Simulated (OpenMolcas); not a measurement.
Run report: Ce³⁺, multiconfigurational calculation

Ce³⁺, among 12 point charges of −1.5 e at 2.71 Å, cuboctahedron (Oh), whose field is part of the energies. Computed at this level: state-averaged CASSCF, active space 1 electron in the shell 4f, basis ANO-RCC-VDZP, DKH2 scalar Hamiltonian, spin-orbit coupling by RASSI with atomic mean-field integrals (OpenMolcas).

**Output (extracts)**
```
--- SEWARD ---
Basis set label: CE.ANO-RCC...7S6P4D2F1G.

      Electronic valence basis set:
      ------------------
      Associated Effective Charge  58.000000 au
      Associated Actual Charge     58.000000 au
      Nuclear Model: Point charge

      Shell  nPrim  nBasis  Cartesian Spherical Contaminant
         s      25       7        X
         p      22       6        X
         d      15       4                 X
         f      11       2                 X
         g       4       1                 X
                  Relativistic Douglas-Kroll-Hess integrals:
                    - DKH order of Hamiltonian: 2
                    - DKH order of Properties : 0
                  Atomic mean-field integrals
--- RASSCF ---
Wave function specifications:
      -----------------------------

      Number of closed shell electrons          54
      Number of electrons in active shells       1
      Max number of holes in RAS1 space          0
      Max nr of electrons in RAS3 space          0
      Number of inactive orbitals               27
      Number of active orbitals                  7
      Number of secondary orbitals              34
      Spin quantum number                      0.5
      State symmetry                             2
Orbital specifications:
      -----------------------

      Symmetry species                           1   2
                                                ag  au
      Frozen orbitals                            0   0
      Inactive orbitals                         15  12
      Active orbitals                            0   7
      RAS1 orbitals                              0   0
      RAS2 orbitals                              0   7
      RAS3 orbitals                              0   0
      Secondary orbitals                        21  13
      Deleted orbitals                           0   0
      Number of basis functions                 36  32
      Number of CSFs                             7
      Number of root(s) required                 7
      Iter CI   SX   CI       RASSCF       Energy    max ROT     max BLB   max BLB  Level Ln srch  Step   QN
          iter iter root      energy       change     param      element    value   shift minimum  type update
 Nr of preliminary CI iterations:   1
      Total energies have been shifted. Add                -8000.00 au
        1   1    8    0  -862.57271791    0.00E+00   6.08E-02   11  24 2 -9.56E-02*  0.57   0.00    SX    NO
        2   1    8    0  -862.59237057   -1.97E-02*  6.09E-03   14  27 1  2.46E-02*  0.67   0.00    SX    NO
        3   1    7    0  -862.59352021   -1.15E-03*  3.04E-03   12  22 2  1.12E-02*  0.67   0.00    SX    NO
        4   1    7    0  -862.59368675   -1.67E-04*  1.40E-03   10  20 2  5.03E-03*  0.67   0.00    SX    NO
        5   1    7    0  -862.59372161   -3.49E-05*  1.28E-03   10  20 2  2.41E-03*  0.67   1.92    LS   YES
        6   1    6    0  -862.59373203   -1.04E-05*  1.14E-04   10  23 1 -5.35E-04*  0.67   1.00    QN   YES
        7   1    5    0  -862.59373258   -5.53E-07*  5.41E-05   12  25 2  2.10E-04*  0.67   1.47    LS   YES
        8   1    5    0  -862.59373265   -6.35E-08*  2.18E-05   12  25 1  1.14E-04*  0.67   1.00    QN   YES
        9   1    4    0  -862.59373267   -2.13E-08* -1.86E-05   12  16 2 -4.13E-05   0.67   1.21    QN   YES
       10   1    4    0  -862.59373267   -3.53E-09   9.83E-06   12  16 2 -1.71E-05   0.67   1.43    QN   YES
      Convergence after 10 iterations
       11   1    4    0  -862.59373267   -7.40E-10   9.83E-06   11  24 2 -4.09E-06   0.67   1.43    QN   YES
      Natural orbitals and occupation numbers for root  1
      sym 2:  -0.000000  -0.000000   1.000000   0.000000   0.000000   0.000000   0.000000
      Natural orbitals and occupation numbers for root  2
      sym 2:  -0.000000  -0.000000   1.000000   0.000000   0.000000   0.000000  -0.000000
      Natural orbitals and occupation numbers for root  3
      sym 2:   0.000000   1.000000   0.000000   0.000000  -0.000000   0.000000  -0.000000
::    RASSCF root number  1 Total energy:  -8862.59453637
::    RASSCF root number  2 Total energy:  -8862.59453637
::    RASSCF root number  3 Total energy:  -8862.59453637
::    RASSCF root number  4 Total energy:  -8862.59321389
::    RASSCF root number  5 Total energy:  -8862.59310190
::    RASSCF root number  6 Total energy:  -8862.59310190
::    RASSCF root number  7 Total energy:  -8862.59310190
--- RASSI ---
SPIN-FREE ENERGIES:
  (Shifted by EMIN (a.u.) =      -8862.5945363742)

 SF State       Relative EMIN(au)   Rel lowest level(eV)    D:o, cm**(-1)      L_eff

     1             0.0000000000        0.0000000000              0.0000         3.0
     2             0.0000000000        0.0000000000              0.0000         3.0
     3             0.0000000000        0.0000000000              0.0000         3.0
     4             0.0013224877        0.0359867247            290.2525         3.0
     5             0.0014344768        0.0390341025            314.8313         3.0
     6             0.0014344768        0.0390341025            314.8313         3.0
     7             0.0014344768        0.0390341025            314.8313         3.0
     Dipole printing threshold changed to   1.00000000E+00
Eigenvalues of complex Hamiltonian:
   -----------------------------------
  (Shifted by EMIN (a.u.) =      -8862.5945363742)

 SO State       Relative EMIN(au)   Rel lowest level(eV)    D:o, cm**(-1)     J-value

     1            -0.0058365771        0.0000000012              0.0000         2.4
     2            -0.0058365771        0.0000000000              0.0000         1.4
     3            -0.0058365771        0.0000000000              0.0000         1.4
     4            -0.0058365771        0.0000000012              0.0000         2.4
     5            -0.0049443152        0.0242796834            195.8289         2.0
     6            -0.0049443152        0.0242796834            195.8289         2.0
     7             0.0047172856        0.2871852367           2316.3051         2.8
     8             0.0047172856        0.2871852367           2316.3051         2.8
     9             0.0057047798        0.3140563211           2533.0351         2.5
    10             0.0057047798        0.3140563224           2533.0351         3.0
    11             0.0057047798        0.3140563211           2533.0351         2.5
    12             0.0057047798        0.3140563224           2533.0351         3.0
    13             0.0061165424        0.3252609537           2623.4065         2.8
    14             0.0061165424        0.3252609537           2623.4065         2.8
Weights of the five most important spin-orbit-free states for each spin-orbit state.

 SO State  Total energy (au)           Spin-free states, spin, and weights
 -------------------------------------------------------------------------------------------------------
    1        -0.005837       3 0.5  0.4341    2 0.5  0.2311    6 0.5  0.1856    5 0.5  0.1026    1 0.5  0.0334
    2        -0.005837       1 0.5  0.4324    2 0.5  0.2346    7 0.5  0.1878    5 0.5  0.0983    3 0.5  0.0317
    3        -0.005837       1 0.5  0.4308    2 0.5  0.2373    7 0.5  0.1883    5 0.5  0.0971    3 0.5  0.0306
    4        -0.005837       3 0.5  0.4351    2 0.5  0.2286    6 0.5  0.1850    5 0.5  0.1038    1 0.5  0.0349
    5        -0.004944       4 0.5  0.4334    7 0.5  0.1889    5 0.5  0.1889    6 0.5  0.1889    1 0.5  0.0000
    6        -0.004944       4 0.5  0.4334    7 0.5  0.1889    5 0.5  0.1889    6 0.5  0.1889    1 0.5  0.0000
    7         0.004717       1 0.5  0.3333    2 0.5  0.3333    3 0.5  0.3333    5 0.5  0.0000    6 0.5  0.0000
    8         0.004717       1 0.5  0.3333    2 0.5  0.3333    3 0.5  0.3333    5 0.5  0.0000    6 0.5  0.0000
    9         0.005705       6 0.5  0.4268    5 0.5  0.2448    3 0.5  0.1887    2 0.5  0.0967    7 0.5  0.0270
   10         0.005705       7 0.5  0.4388    5 0.5  0.2209    1 0.5  0.1849    2 0.5  0.1042    6 0.5  0.0389
   11         0.005705       6 0.5  0.4268    5 0.5  0.2448    3 0.5  0.1887    2 0.5  0.0967    7 0.5  0.0270
   12         0.005705       7 0.5  0.4388    5 0.5  0.2209    1 0.5  0.1849    2 0.5  0.1042    6 0.5  0.0389
```

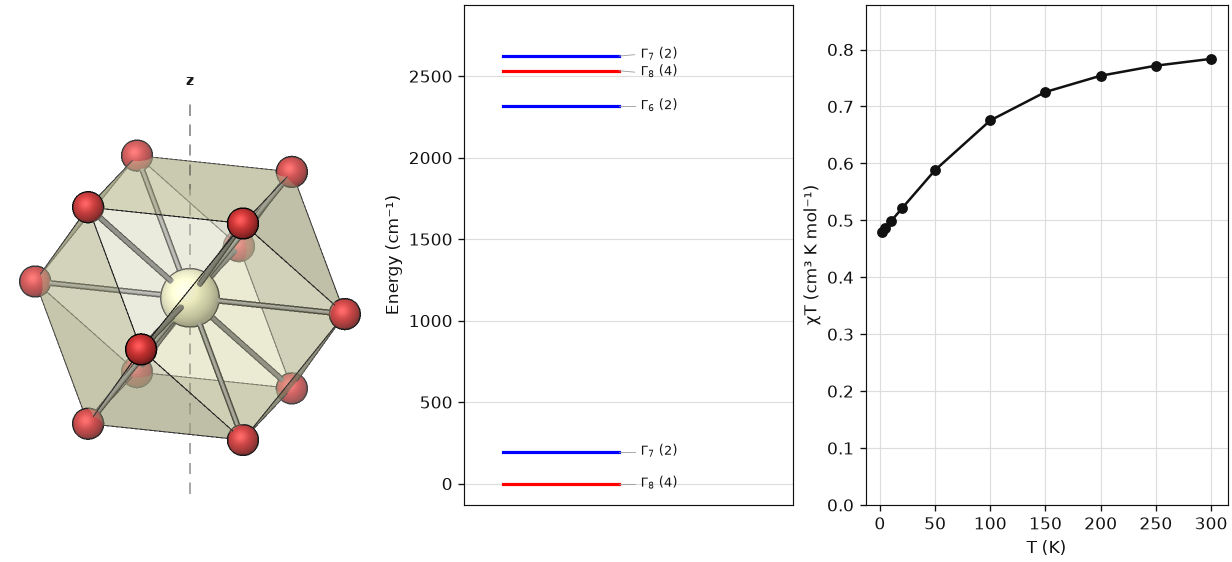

Fig. 1: Ce³⁺ (4f) among 12 point charges of −1.5 e at 2.71 Å, arranged as: cuboctahedron (Oh), with its levels and susceptibility. Labels give the representation in O, Td, D4 or D3 as the site allows (double group for half-integer spin) where it could be assigned and, in brackets, the degeneracy; spin-free states, where drawn, share the zero of the spin-orbit levels. Powder susceptibility by Van Vleck's formula. The ground level is Γ₈, 4-fold degenerate, 100 % from states of spin multiplicity 2, effective J = 2.50, with |mJ| = 1/2 the largest share (50 %). The next level lies at 196 cm⁻¹ (Γ₇). The lowest J multiplet spreads over 196 cm⁻¹. χT is 0.480 cm³ K mol⁻¹ at 2 K and 0.784 at 300 K, an effective moment of 2.50 μB.

**The input**
```
&GATEWAY
Coord
1

Ce 0.0 0.0 0.0
Basis=ANO-RCC-VDZP
Group=XYZ
NoMove
AngMom=0.0 0.0 0.0
AMFI
XField
6 Angstrom 0
1.916259 1.916259 0.000000 -1.500000
1.916259 -1.916259 0.000000 -1.500000
0.000000 1.916259 1.916259 -1.500000
0.000000 1.916259 -1.916259 -1.500000
1.916259 0.000000 1.916259 -1.500000
1.916259 0.000000 -1.916259 -1.500000
&SEWARD
&RASSCF
FileOrb=start.orb
Symmetry=2
Spin=2
nActEl=1 0 0
Inactive=15 12
Ras2=0 7
CIRoot=7 7 1
SDav=7
CIMx=300
Iter=120 100
PrWF=0.3
OrbListing=Nothing
MaxOrb=0
>>> COPY $Project.JobIph JOB001
&RASSI
NrOfJobIphs=1 7
1 2 3 4 5 6 7
IphNames
JOB001
EJob
SpinOrbit
DIPRint=1.0
SOCoupling=1000.0
Subsets=2
Property=9
'ANGMOM' 1 'ANGMOM' 2 'ANGMOM' 3 'MLTPL  1' 1 'MLTPL  1' 2 'MLTPL  1' 3
'AMFI' 1 'AMFI' 2 'AMFI' 3
SOProperty=3
'ANGMOM' 1 'ANGMOM' 2 'ANGMOM' 3
```

The file start.orb holds starting orbitals from an earlier step. A driver script formed the levels outside the program, from RASSI's spin-orbit matrix and the active-space energies, averaged over the components of each term or state.

Run as:
```bash
OMP_NUM_THREADS=1 MOLCAS_MEM=2252 MOLCAS_PROJECT=a pymolcas a.inp > a.log  # once for each step of the input, in one work folder
```

**Key numbers**

- outcome: converged
- energy of the lowest spin-free term: −8862.59454 hartree
- energy of the lowest spin-orbit level: −8862.60037 hartree
- largest spread among components of a term: 0.0 cm⁻¹
- hardware: 1 thread of Intel Xeon (Sapphire Rapids), 10 GiB of memory available, shared host
- wall time: 2.1 s

**Remarks**

Limits: point charges have no covalency.
